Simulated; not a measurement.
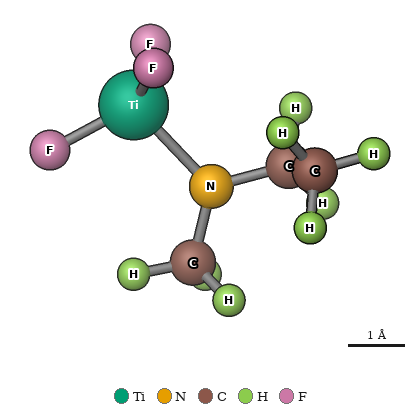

The input geometry (ball-and-stick view, seen at a tilt). Sticks mark near contacts.

Single-point calculation of C3H8F3NTi (charge +1)

- system: C3H8F3NTi (Ti(NMeEt)F3), charge +1, multiplicity 2
- method: UKS PBE-D4/def2-TZVP

The geometry comes from this level: PBE0-D4/def2-SVP.

**Input file**
```yaml
crystal:
  periodic: [false, false, false]
  atoms:
    - {symbol: Ti, position_ang: [-0.238932, 0.498493, -2.055966]}
    - {symbol: N, position_ang: [-0.212845, 0.488869, -0.026197]}
    - {symbol: C, position_ang: [0.186650, 1.612184, 0.759599]}
    - {symbol: C, position_ang: [-0.607648, -0.721981, 0.644788]}
    - {symbol: C, position_ang: [0.599125, -1.661458, 0.829384]}
    - {symbol: H, position_ang: [-0.723946, 2.069707, 1.203787]}
    - {symbol: H, position_ang: [0.814899, 1.287739, 1.609282]}
    - {symbol: H, position_ang: [0.701939, 2.372338, 0.157582]}
    - {symbol: H, position_ang: [-1.045639, -0.466302, 1.624175]}
    - {symbol: H, position_ang: [-1.379031, -1.227608, 0.037946]}
    - {symbol: H, position_ang: [0.237209, -2.568878, 1.333065]}
    - {symbol: H, position_ang: [1.037932, -1.950371, -0.135477]}
    - {symbol: H, position_ang: [1.371948, -1.197672, 1.458061]}
    - {symbol: F, position_ang: [0.755558, -0.820103, -2.491141]}
    - {symbol: F, position_ang: [0.381083, 2.027059, -2.491087]}
    - {symbol: F, position_ang: [-1.878310, 0.257995, -2.457792]}
basis:
  gaussian: {orbitals: def2-TZVP, initial_orbitals: start.molden}
total_charge: 1
magnetization: {spin_polarized: true, initial_magnetization: 1}
hamiltonian: {xc: pbe, dispersion: d4}
scf: {omitted_lower_state_checks: [starts]}
output: {orbitals: {seedname: orbitals}}
```

Machine: 4 threads of Arm Neoverse V2, 23 GiB of memory available, shared host.

Run as:
```bash
dft run in.yaml --threads 4 --pin off --events-out ev --progress --plain --max-ram 4787MiB
```

**Log**
```
Functional definition: PBE
  name "PBE"
  cite "Perdew, Burke & Ernzerhof, Phys. Rev. Lett. 77, 3865 (1996) doi:10.1103/PhysRevLett.77.3865"
  parent pbe
  parameter kappa = 0.804
  parameter beta = 0.06672455060314922
  exchange = pbe_x(kappa = kappa, mu = beta*pi^2/3)
  correlation = pbe_c(beta = beta)
these checks for a lower state are left out or cut short: starts
1928 factors; their error is unknown
mean field evaluation 1: about -35981.5735 eV, gradient 1.0e1 eV
mean field evaluation 2: about -35981.8976 eV, gradient 3.5e-1 eV
mean field evaluation 4: about -35981.8610 eV, gradient 3.9e-3 eV
mean field evaluation 8: about -35981.8610 eV, gradient 2.6e-5 eV
mean field -35981.86098368 eV, -1322.3090017690 hartree, gradient 2.5e-5 eV, S^2 0.753621; 0 other end points of the search recorded, 0 dependent functions left out
reference -35981.86104063 eV, -1322.3090038616 hartree; 41, 40 occupied and 269, 270 virtual orbitals, 1928 factors
Total energy: -35982.21083007 eV, -1322.3218583867 hartree
Checks for a lower state left out: starts
```

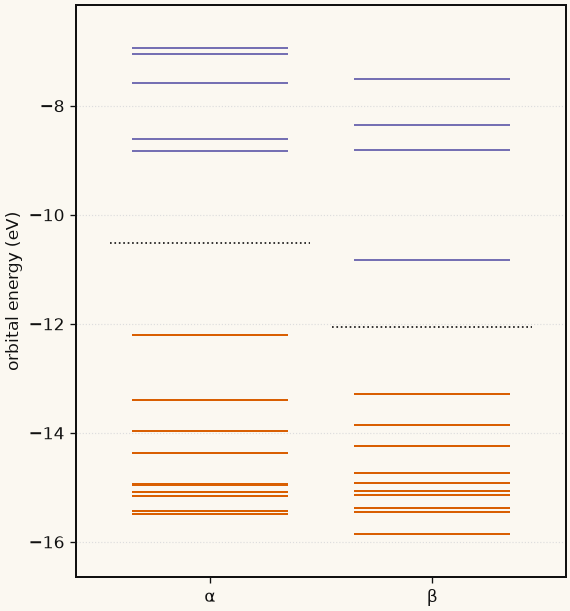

Orbital energies near the frontier for α and β spins; the dotted line parts filled from empty levels, and levels within 0.02 eV of each other stand side by side. α: highest filled −12.20 eV, lowest empty −8.82 eV, 3.38 eV apart; β: highest filled −13.29 eV, lowest empty −10.83 eV, 2.46 eV apart.

**Key numbers**

```csv
quantity,value
outcome,converged
total energy,−35982.2108 eV
mean-field energy,−35981.8610 eV
dispersion energy,−0.3498 eV
⟨S²⟩,0.754
SCF solution under orbital rotations,stable
HOMO (either spin),−12.20 eV
LUMO (either spin),−10.83 eV
wall time,12 s (CPU time 43 s)
peak memory,0.61 GiB
```
